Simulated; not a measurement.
# Relaxation around P on the Al site in Al₂O₃

P on the Al site in Al₂O₃, a crystal with space group R3̄c: charge state +2, in a supercell of 80 atoms. The atoms were relaxed with PBEsol.

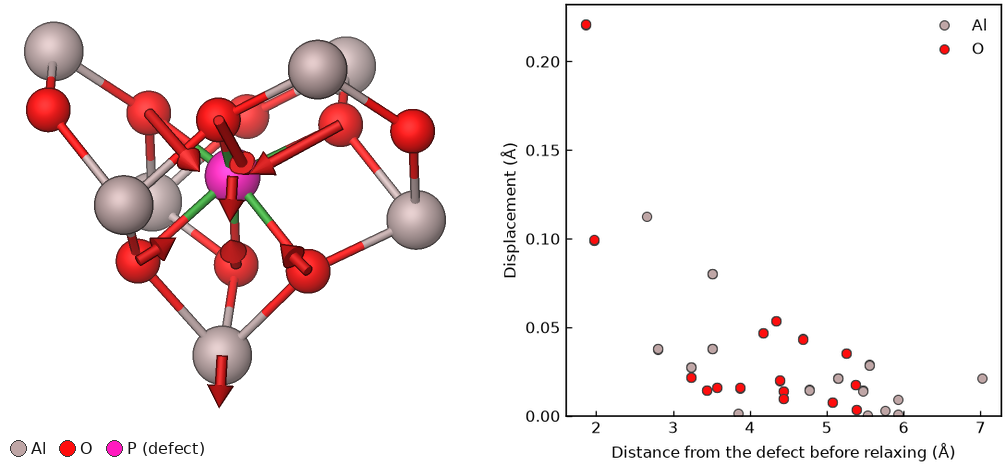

Left: the surroundings of the defect before relaxing, with arrows 7 times as long as the displacements. Right: how far each other atom moves.

The nearest neighbours of the P atom are six O. Their distance from it shrinks from 1.92 to 1.75 Å on average. The largest displacement of another atom is 0.22 Å; beyond 4.8 Å, half the shortest distance between a defect and its periodic image, no atom moves by more than 0.04 Å.

Run time: 51 s on 4 threads of Arm Neoverse V1, shared host (relaxation of atoms, PBEsol, Al31PO48, 80 atoms, charge +2, k-mesh 1×1×1, cutoff 420 eV).
